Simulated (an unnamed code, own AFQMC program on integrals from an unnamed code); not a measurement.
# WSiH2 (septet): AFQMC on the coupled-cluster ladder at distance W1–Si2 = 5.544 Å, def2-SVP

How near does AFQMC come to the top of the ladder for WSiH2 (septet)?

Program: unnamed code, Gaussian basis, and an in-house AFQMC program on its integrals; all values are calculated. Level of theory: def2-SVP, frozen cores. These are calculated values, not measurements.

The runs, in order: CCSD(T) on ROHF; PBE (unrestricted); CCSDT(Q) on ROHF; r2SCAN (unrestricted); PBE0 (unrestricted); B3LYP (unrestricted); wB97M-V (unrestricted); B2PLYP (unrestricted); Phaseless AFQMC, CISD trial on ROHF; CCSD(T) on UHF; CCSDT(Q) on UHF; Phaseless AFQMC, CISD trial on UHF.

1 further run of the same task is left out (it didn't finish).

## 1. The system

The geometry derives from a PBE0/def2-TZVP stationary point (not a proven minimum). One bond is set to the value named and the two fragments are kept rigid. No spin-orbit coupling is included. Elements past krypton take def2 core potentials.

4 atoms, charge 0, spin multiplicity 7.

Atoms are counted from 1 here; the program's logs count them from 0.

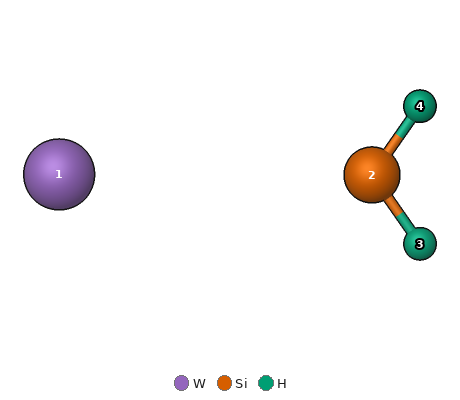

The geometry (tungsten purple, silicon orange, hydrogen teal); atoms are numbered from 1 in the order of the file.

## 2. CCSD(T) on ROHF

in.yaml

```yaml
crystal:
  periodic: [false, false, false]
  atoms:
    - {symbol: W, position_ang: [0.000000, 0.000000, 4.582976]}
    - {symbol: Si, position_ang: [0.000000, 0.000000, -0.961024]}
    - {symbol: H, position_ang: [0.000000, -1.223003, -1.810976]}
    - {symbol: H, position_ang: [0.000000, 1.223003, -1.810976]}
basis:
  gaussian: {orbitals: def2-SVP}
magnetization: {spin_polarized: false, initial_magnetization: 6}
correlation: {method: ccsd_t, electrons: outside_noble_gas, hamiltonian_folder: ham}
```

Started as:

```sh
dft run in.yaml --threads 1 --pin off --events-out ev --progress --plain --max-ram 24576MiB --backend cuda --devices 0, --max-vram 18GiB
```

Output, shortened:

```text
Functional definition: HF
  name "HF"
  cite "Fock, Z. Phys. 61, 126 (1930) doi:10.1007/BF01340294"
  parent pbe
[...]
589 factors; integrals over basis functions are off by at most 7.8e-4 eV
[...]
mean field -9694.52251970 eV, -356.2671314157 hartree, gradient 3.4e-6 eV, S^2 12.000000; 10 other end points of the search recorded, 0 dependent functions left out
[...]
determinant -9694.52251970 eV, -356.2671314157 hartree, with singles and doubles -9699.29613650 eV, -356.4425585974 hartree
determinant -9693.27211055 eV, -356.2211797268 hartree, with singles and doubles -9698.09106618 eV, -356.3982730798 hartree
determinant -9693.27172037 eV, -356.2211653880 hartree, with singles and doubles -9698.09020217 eV, -356.3982413282 hartree
determinant -9693.27167657 eV, -356.2211637786 hartree, with singles and doubles -9698.09063364 eV, -356.3982571844 hartree
determinant -9693.24835975 eV, -356.2203069010 hartree, with singles and doubles -9698.09410629 eV, -356.3983848018 hartree
determinant -9691.82941024 eV, -356.1681614684 hartree, with singles and doubles -9696.11186066 eV, -356.3255386186 hartree
determinant -9691.81991984 eV, -356.1678127025 hartree, with singles and doubles -9696.10140354 eV, -356.3251543263 hartree
determinant -9691.79871662 eV, -356.1670334987 hartree, with singles and doubles -9696.08476760 eV, -356.3245429672 hartree
determinant -9691.78947176 eV, -356.1666937563 hartree, with singles and doubles -9696.07704200 eV, -356.3242590564 hartree
determinant -9691.78474162 eV, -356.1665199271 hartree, with singles and doubles -9696.07829828 eV, -356.3243052239 hartree
determinant -9691.77485165 eV, -356.1661564773 hartree, with singles and doubles -9696.06751632 eV, -356.3239089940 hartree
determinant -9694.49496702 eV, -356.2661188733 hartree, with singles and doubles -9699.29682839 eV, -356.4425840237 hartree
determinant -9694.49496702 eV, -356.2661188733 hartree, with singles and doubles -9699.29666765 eV, -356.4425781168 hartree
determinant -9694.52251970 eV, -356.2671314157 hartree, with singles and doubles -9699.29626801 eV, -356.4425634303 hartree
unrestricted determinant -9694.87505063 eV, -356.2800866884 hartree, S^2 12.5816
9 core orbitals not correlated: weight in the atoms' cores, before any rotation towards them, 1.000 or more for the frozen orbitals, at most 0.000 for the correlated occupied ones
reference -9694.52251970 eV, -356.2671314157 hartree; 9, 3 occupied and 42, 48 virtual orbitals, 589 factors
second order -3.80473079 eV of doubles, -0.00016852 eV of singles
cycle   1  -4.77375372 eV  change   -5.4e-6 eV  update   3.1e-6
perturbative correction -0.08052788 eV, -0.0029593452 hartree
Total energy: -9699.37680131 eV, -356.4455229743 hartree
```

It took 9.5 s on 1 × NVIDIA H100 80GB HBM3 with 1 thread of AMD EPYC 7R13 (Zen 3), shared host; peak host memory 1.6 GiB.

From the report: correlation -4.8543 eV; T1 0.011; largest double amplitude 0.12.

This run also writes the integrals to the folder ham.

## 3. PBE (unrestricted)

Changes to in.yaml since step 2:

```diff
@@ -9,3 +9,4 @@
   gaussian: {orbitals: def2-SVP}
-magnetization: {spin_polarized: false, initial_magnetization: 6}
-correlation: {method: ccsd_t, electrons: outside_noble_gas, hamiltonian_folder: ham}
+magnetization: {spin_polarized: true, initial_magnetization: 6}
+hamiltonian: {xc: {name: PBE}}
+output: {orbitals: {seedname: orbitals}}
```

Started as:

```sh
dft run in.yaml --threads 1 --pin off --events-out ev --progress --plain --max-ram 8192MiB --backend cpu
```

Output, shortened:

```text
Functional definition: PBE
  name "PBE"
  cite "Perdew, Burke & Ernzerhof, Phys. Rev. Lett. 77, 3865 (1996) doi:10.1103/PhysRevLett.77.3865"
  parent pbe
[...]
619 factors; their error is unknown
[...]
mean field -9722.98666963 eV, -357.3131696317 hartree, gradient 4.3e-6 eV, S^2 12.294288; 14 other end points of the search recorded, 0 dependent functions left out
reference -9722.98671630 eV, -357.3131713468 hartree; 18, 12 occupied and 42, 48 virtual orbitals, 619 factors
Total energy: -9722.98671630 eV, -357.3131713468 hartree
```

Wall time 13 s (1 thread of AMD EPYC 7R13 (Zen 3), shared host); peak memory 1.6 GiB.

From the report: ⟨S²⟩ of the determinant 12.294 (pure septet: 12.00).

## 4. CCSDT(Q) on ROHF

Changes to in.yaml since step 3:

```diff
@@ -9,4 +9,3 @@
   gaussian: {orbitals: def2-SVP}
-magnetization: {spin_polarized: true, initial_magnetization: 6}
-hamiltonian: {xc: {name: PBE}}
-output: {orbitals: {seedname: orbitals}}
+magnetization: {spin_polarized: false, initial_magnetization: 6}
+correlation: {method: ccsdt_q, electrons: outside_noble_gas}
```

Started as:

```sh
dft run in.yaml --threads 1 --pin off --events-out ev --progress --plain --max-ram 24576MiB --backend cuda --devices 0, --max-vram 18GiB
```

Output, shortened:

```text
Functional definition: HF
  name "HF"
  cite "Fock, Z. Phys. 61, 126 (1930) doi:10.1007/BF01340294"
  parent pbe
[...]
992 factors; integrals over basis functions are off by at most 1.9e-7 eV
[...]
mean field -9694.52254833 eV, -356.2671324679 hartree, gradient 3.3e-6 eV, S^2 12.000000; 10 other end points of the search recorded, 0 dependent functions left out
[...]
determinant -9694.52254833 eV, -356.2671324679 hartree, with singles and doubles -9699.29613182 eV, -356.4425584254 hartree
determinant -9693.27213965 eV, -356.2211807962 hartree, with singles and doubles -9698.09107484 eV, -356.3982733981 hartree
determinant -9693.27175104 eV, -356.2211665150 hartree, with singles and doubles -9698.09021398 eV, -356.3982417621 hartree
determinant -9693.27170619 eV, -356.2211648668 hartree, with singles and doubles -9698.09064284 eV, -356.3982575225 hartree
[...]
determinant -9694.49499579 eV, -356.2661199305 hartree, with singles and doubles -9699.29682268 eV, -356.4425838138 hartree
determinant -9694.49499579 eV, -356.2661199305 hartree, with singles and doubles -9699.29666211 eV, -356.4425779131 hartree
determinant -9694.52254833 eV, -356.2671324679 hartree, with singles and doubles -9699.29626260 eV, -356.4425632313 hartree
unrestricted determinant -9694.87507914 eV, -356.2800877360 hartree, S^2 12.5816
9 core orbitals not correlated: weight in the atoms' cores, before any rotation towards them, 1.000 or more for the frozen orbitals, at most 0.000 for the correlated occupied ones
reference -9694.52254833 eV, -356.2671324679 hartree; 9, 3 occupied and 42, 48 virtual orbitals, 992 factors
second order -3.80471978 eV of doubles, -0.00016847 eV of singles
cycle   1  -4.49236486 eV  change   -6.9e-1 eV  update   7.3e-2
[...]
cycle  23  -4.87473051 eV  change    5.6e-8 eV  update   1.4e-6
perturbative correction -0.00270244 eV, -0.0000993129 hartree
Total energy: -9699.39998129 eV, -356.4463748228 hartree
```

Wall time 18 s (1 × NVIDIA H100 80GB HBM3 with 1 thread of AMD EPYC 7R13 (Zen 3), shared host); peak host memory 1.6 GiB.

From the report: correlation -4.8774 eV; T1 0.011; largest double amplitude 0.14.

## 5. r2SCAN (unrestricted)

Changes to in.yaml since step 4:

```diff
@@ -9,3 +9,3 @@
   gaussian: {orbitals: def2-SVP}
-magnetization: {spin_polarized: false, initial_magnetization: 6}
-correlation: {method: ccsdt_q, electrons: outside_noble_gas}
+magnetization: {spin_polarized: true, initial_magnetization: 6}
+hamiltonian: {xc: {name: r2SCAN}}
```

Started as:

```sh
dft run in.yaml --threads 1 --pin off --events-out ev --progress --plain --max-ram 8192MiB --backend cpu
```

Output, shortened:

```text
Functional definition: r2SCAN
  name "r2SCAN"
  cite "Furness, Kaplan, Ning, Perdew & Sun, J. Phys. Chem. Lett. 11, 8208 (2020) doi:10.1021/acs.jpclett.0c02405"
  cite "Furness, Kaplan, Ning, Perdew & Sun, J. Phys. Chem. Lett. 11, 9248 (2020) doi:10.1021/acs.jpclett.0c03077"
  parent r2scan
[...]
619 factors; their error is unknown
[...]
mean field -9726.86141730 eV, -357.4555639823 hartree, gradient 2.8e-5 eV, S^2 12.504986; 12 other end points of the search recorded, 0 dependent functions left out
reference -9726.86143661 eV, -357.4555646920 hartree; 18, 12 occupied and 42, 48 virtual orbitals, 619 factors
Total energy: -9726.86143661 eV, -357.4555646920 hartree
```

Wall time 26 s (1 thread of AMD EPYC 7R13 (Zen 3), shared host); peak memory 1.6 GiB.

From the report: ⟨S²⟩ of the determinant 12.505 (pure septet: 12.00). The determinant is far from a pure spin state, so its energy mixes those of several spin states (harmless only where they are near-degenerate, as at dissociation).

## 6. PBE0 (unrestricted)

Changes to in.yaml since step 5:

```diff
@@ -10,2 +10,3 @@
 magnetization: {spin_polarized: true, initial_magnetization: 6}
-hamiltonian: {xc: {name: r2SCAN}}
+hamiltonian: {xc: {name: PBE0}}
+output: {orbitals: {seedname: orbitals}}
```

Same command.

Output, shortened:

```text
Functional definition: PBE0
  name "PBE0"
  cite "Adamo & Barone, J. Chem. Phys. 110, 6158 (1999) doi:10.1063/1.478522"
  cite "Perdew, Burke & Ernzerhof, Phys. Rev. Lett. 77, 3865 (1996) doi:10.1103/PhysRevLett.77.3865"
  parent pbe
[...]
589 factors; integrals over basis functions are off by at most 7.8e-4 eV
[...]
mean field -9722.82857184 eV, -357.3073596452 hartree, gradient 5.0e-5 eV, S^2 12.356277; 4 other end points of the search recorded, 0 dependent functions left out
reference -9722.82860701 eV, -357.3073609378 hartree; 18, 12 occupied and 42, 48 virtual orbitals, 589 factors
Total energy: -9722.82860701 eV, -357.3073609378 hartree
```

Wall time 4.8 s (1 thread of AMD EPYC 7R13 (Zen 3), shared host); peak memory 1.6 GiB.

From the report: ⟨S²⟩ of the determinant 12.356 (pure septet: 12.00).

## 7. B3LYP (unrestricted)

Changes to in.yaml since step 6:

```diff
@@ -10,3 +10,2 @@
 magnetization: {spin_polarized: true, initial_magnetization: 6}
-hamiltonian: {xc: {name: PBE0}}
-output: {orbitals: {seedname: orbitals}}
+hamiltonian: {xc: {name: B3LYP}}
```

The command is unchanged.

Output, shortened:

```text
Functional definition: B3LYP
  name "B3LYP"
  cite "Stephens, Devlin, Chabalowski & Frisch, J. Phys. Chem. 98, 11623 (1994) doi:10.1021/j100096a001"
  cite "Becke, Phys. Rev. A 38, 3098 (1988) doi:10.1103/PhysRevA.38.3098"
  cite "Lee, Yang & Parr, Phys. Rev. B 37, 785 (1988) doi:10.1103/PhysRevB.37.785"
  cite "Vosko, Wilk & Nusair, Can. J. Phys. 58, 1200 (1980) doi:10.1139/p80-159"
[...]
589 factors; integrals over basis functions are off by at most 7.8e-4 eV
[...]
mean field -9727.42120405 eV, -357.4761357659 hartree, gradient 1.7e-5 eV, S^2 12.191783; 8 other end points of the search recorded, 0 dependent functions left out
reference -9727.42147468 eV, -357.4761457112 hartree; 18, 12 occupied and 42, 48 virtual orbitals, 589 factors
Total energy: -9727.42147468 eV, -357.4761457112 hartree
```

Wall time 6.5 s (1 thread of AMD EPYC 7R13 (Zen 3), shared host); peak memory 1.6 GiB.

From the report: ⟨S²⟩ of the determinant 12.192 (pure septet: 12.00).

## 8. wB97M-V (unrestricted)

Changes to in.yaml since step 7:

```diff
@@ -10,2 +10,3 @@
 magnetization: {spin_polarized: true, initial_magnetization: 6}
-hamiltonian: {xc: {name: B3LYP}}
+hamiltonian: {xc: {name: wB97M-V}}
+output: {orbitals: {seedname: orbitals}}
```

The command is unchanged.

Output, shortened:

```text
Functional definition: wB97M-V
  name "wB97M-V"
  cite "Mardirossian & Head-Gordon, J. Chem. Phys. 144, 214110 (2016) doi:10.1063/1.4952647"
  cite "Becke, J. Chem. Phys. 107, 8554 (1997) doi:10.1063/1.475007"
  cite "Vydrov & Van Voorhis, J. Chem. Phys. 133, 244103 (2010) doi:10.1063/1.3521275"
  # Of w^i u^j: cxij and so on, Table III.
[...]
  gx(w, u) = 1 - cx + cx01*u + cx10*w
  gss(w, u) = css00 + css04*u^4 + css10*w + css20*w^2 + css43*w^4*u^3
  gos(w, u) = cos00 + cos10*w + (cos20 + cos21*u)*w^2 + (cos60 + cos61*u)*w^6
[...]
      + integral(e_c_pw_mod_opposite_spin*gos(b97_w_opposite, b97_u_opposite)) + vv10(b, c)
589 factors; integrals over basis functions are off by at most 7.8e-4 eV
189 factors; integrals over basis functions are off by at most 7.8e-4 eV
[...]
mean field -9723.00415668 eV, -357.3138122690 hartree, gradient 1.3e-5 eV, S^2 12.001950; 1 other end points of the search recorded, 0 dependent functions left out
reference -9723.00420430 eV, -357.3138140191 hartree; 18, 12 occupied and 42, 48 virtual orbitals, 589 factors
Total energy: -9723.00420430 eV, -357.3138140191 hartree
```

Wall time 13 s (1 thread of AMD EPYC 7R13 (Zen 3), shared host); peak memory 1.6 GiB.

From the report: ⟨S²⟩ of the determinant 12.002 (pure septet: 12.00).

## 9. B2PLYP (unrestricted)

Changes to in.yaml since step 8:

```diff
@@ -10,3 +10,3 @@
 magnetization: {spin_polarized: true, initial_magnetization: 6}
-hamiltonian: {xc: {name: wB97M-V}}
-output: {orbitals: {seedname: orbitals}}
+hamiltonian: {xc: {name: B2PLYP}}
+correlation: {electrons: outside_noble_gas}
```

Same command.

Output, shortened:

```text
Functional definition: B2PLYP
  name "B2PLYP"
  cite "Grimme, J. Chem. Phys. 124, 034108 (2006) doi:10.1063/1.2148954"
  cite "Becke, Phys. Rev. A 38, 3098 (1988) doi:10.1103/PhysRevA.38.3098"
  cite "Lee, Yang & Parr, Phys. Rev. B 37, 785 (1988) doi:10.1103/PhysRevB.37.785"
[...]
589 factors; integrals over basis functions are off by at most 7.8e-4 eV
[...]
mean field -9715.80995747 eV, -357.0494303246 hartree, gradient 1.2e-6 eV, S^2 12.362215; 4 other end points of the search recorded, 0 dependent functions left out
9 core orbitals not correlated: weight in the atoms' cores, before any rotation towards them, 1.000 or more for the frozen orbitals, at most 0.000 for the correlated occupied ones
reference -9715.81013032 eV, -357.0494366767 hartree; 9, 3 occupied and 42, 48 virtual orbitals, 589 factors
second order -4.45350551 eV of doubles, -0.00000000 eV of singles
Total energy: -9717.01257681 eV, -357.0936257701 hartree
```

It took 6 s on 1 thread of AMD EPYC 7R13 (Zen 3), shared host; peak memory 1.6 GiB.

From the report: ⟨S²⟩ of the determinant 12.362 (pure septet: 12.00).

## 10. Phaseless AFQMC, CISD trial on ROHF

It reads the integrals that the CCSD(T) run on this determinant wrote.

Started as:

```sh
afqmc ham --method phaseless --trial cisd --walkers 4000 --populations 20 --least-time 60 --time-step 0.005 --steps-per-block 50 --equilibration-blocks 40 --max-blocks 4000 --target-error 0.00042 --factor-cut 1e-05 --start spin_pure --seed 9776 --release-times 0.24,0.6,1.2,2,3,4.2 --release-step 0.04 --release-every 3 --taylor-order 6
```

Output:

```text
orbitals 51  electrons 9 3  factors 380 of 589
reference energy -356.26713142 Eh
CCSD correlation -0.17543220 Eh in 10 cycles, weight of the determinant in the CISD state 0.8833
energy of the start -356.442559 Eh
 block  time / (1/Eh)  mean weight  energy / Eh
     1     0.250  0.9998  -356.439999
     2     0.500  0.9997  -356.440311
     3     0.750  1.0002  -356.441166
     4     1.000  0.9998  -356.442115
     5     1.250  1.0000  -356.443038
     6     1.500  1.0003  -356.443601
     7     1.750  0.9999  -356.444286
     8     2.000  1.0000  -356.444408
     9     2.250  0.9998  -356.444723
    10     2.500  1.0000  -356.445146
    11     2.750  1.0001  -356.445320
    13     3.250  1.0000  -356.445551
    15     3.750  0.9999  -356.445799
    17     4.250  1.0001  -356.445535
    19     4.750  1.0000  -356.445664
    21     5.250  1.0000  -356.445653
    23     5.750  0.9998  -356.445417
    25     6.250  1.0000  -356.445479
    27     6.750  1.0000  -356.445597
    29     7.250  0.9999  -356.446036
    31     7.750  0.9999  -356.446138
    33     8.250  1.0000  -356.446047
    35     8.750  1.0002  -356.446084
    37     9.250  0.9998  -356.446280
    39     9.750  1.0001  -356.445960
    41    10.250  1.0000  -356.446051
    43    10.750  1.0000  -356.445858
    45    11.250  1.0001  -356.445291
    47    11.750  0.9998  -356.445770
    49    12.250  1.0001  -356.445787
    51    12.750  1.0000  -356.445990
    53    13.250  1.0001  -356.445767
    55    13.750  1.0001  -356.446435
    57    14.250  0.9999  -356.445954
    59    14.750  1.0003  -356.446136
    61    15.250  1.0001  -356.446037
    63    15.750  1.0001  -356.445531
    65    16.250  1.0000  -356.446385
    67    16.750  1.0001  -356.446173
    69    17.250  0.9996  -356.445666
    71    17.750  1.0001  -356.446049
    73    18.250  0.9997  -356.446016
    75    18.750  1.0000  -356.446121
    77    19.250  0.9996  -356.446384
    79    19.750  1.0000  -356.446210
    81    20.250  0.9999  -356.446124
    83    20.750  0.9998  -356.446123
    85    21.250  1.0001  -356.445952
    87    21.750  0.9999  -356.445915
    89    22.250  1.0001  -356.446075
error from the spread of 20 populations
released: time / (1/Eh)  energy / Eh  error  mean overlap
  0.24  -356.446045  0.000088  0.9998
  0.60  -356.446044  0.000090  1.0020
  1.20  -356.445718  0.000381  1.0094
  2.00  -356.446403  0.000102  1.0119
  3.00  -356.446406  0.000130  0.9959
  4.20  -356.446213  0.000201  0.9990
energy -356.446008 +/- 0.000098 Eh
```

Energy -9699.3900 ± 0.0027 eV. Caveats: constraint bias not in the error.

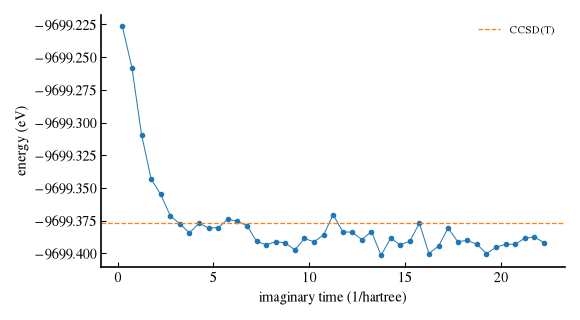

Block energies along the walk.

## 11. CCSD(T) on UHF

Changes to in.yaml since step 9:

```diff
@@ -10,3 +10,2 @@
 magnetization: {spin_polarized: true, initial_magnetization: 6}
-hamiltonian: {xc: {name: B2PLYP}}
-correlation: {electrons: outside_noble_gas}
+correlation: {method: ccsd_t, electrons: outside_noble_gas, hamiltonian_folder: ham}
```

Started as:

```sh
dft run in.yaml --threads 1 --pin off --events-out ev --progress --plain --max-ram 24576MiB --backend cuda --devices 0, --max-vram 18GiB
```

Output, shortened:

```text
Functional definition: HF
  name "HF"
  cite "Fock, Z. Phys. 61, 126 (1930) doi:10.1007/BF01340294"
  parent pbe
[...]
589 factors; integrals over basis functions are off by at most 7.8e-4 eV
[...]
mean field -9694.87505063 eV, -356.2800866884 hartree, gradient 1.8e-6 eV, S^2 12.581616; 22 other end points of the search recorded, 0 dependent functions left out
determinant -9694.87505063 eV, -356.2800866884 hartree, with singles and doubles -9699.34071587 eV, -356.4441968591 hartree
determinant -9693.83431507 eV, -356.2418403618 hartree, with singles and doubles -9698.41359075 eV, -356.4101256392 hartree
determinant -9693.59194847 eV, -356.2329335536 hartree, with singles and doubles -9698.22083338 eV, -356.4030419365 hartree
determinant -9693.58698171 eV, -356.2327510288 hartree, with singles and doubles -9698.21729999 eV, -356.4029120869 hartree
[...]
determinant -9693.51524818 eV, -356.2301148698 hartree, with singles and doubles -9698.18135289 eV, -356.4015910554 hartree
determinant -9693.51448676 eV, -356.2300868883 hartree, with singles and doubles -9698.18081627 eV, -356.4015713347 hartree
determinant -9694.64466060 eV, -356.2716200108 hartree, with singles and doubles -9699.40770239 eV, -356.4466585681 hartree
9 core orbitals not correlated: weight in the atoms' cores, before any rotation towards them, 0.999 or more for the frozen orbitals, at most 0.000 for the correlated occupied ones
reference -9694.87505063 eV, -356.2800866884 hartree; 9, 3 occupied and 42, 48 virtual orbitals, 589 factors
second order -3.50689533 eV of doubles, -0.00000000 eV of singles
cycle   1  -4.46788603 eV  change   -2.2e-3 eV  update   8.3e-3
[...]
cycle  13  -4.51777511 eV  change   -3.3e-8 eV  update   4.8e-6
perturbative correction -0.08151607 eV, -0.0029956601 hartree
Total energy: -9699.47434181 eV, -356.4491075215 hartree
```

It took 25 s on 1 × NVIDIA H100 80GB HBM3 with 1 thread of AMD EPYC 7R13 (Zen 3), shared host; peak host memory 1.6 GiB.

From the report: ⟨S²⟩ of the determinant 12.582 (pure septet: 12.00); correlation -4.5993 eV; T1 0.087; largest double amplitude 0.10. The determinant is far from a pure spin state, so its energy mixes those of several spin states (harmless only where they are near-degenerate, as at dissociation).

This run also writes the integrals to the folder ham.

(Part 1 of 2 ends here.)
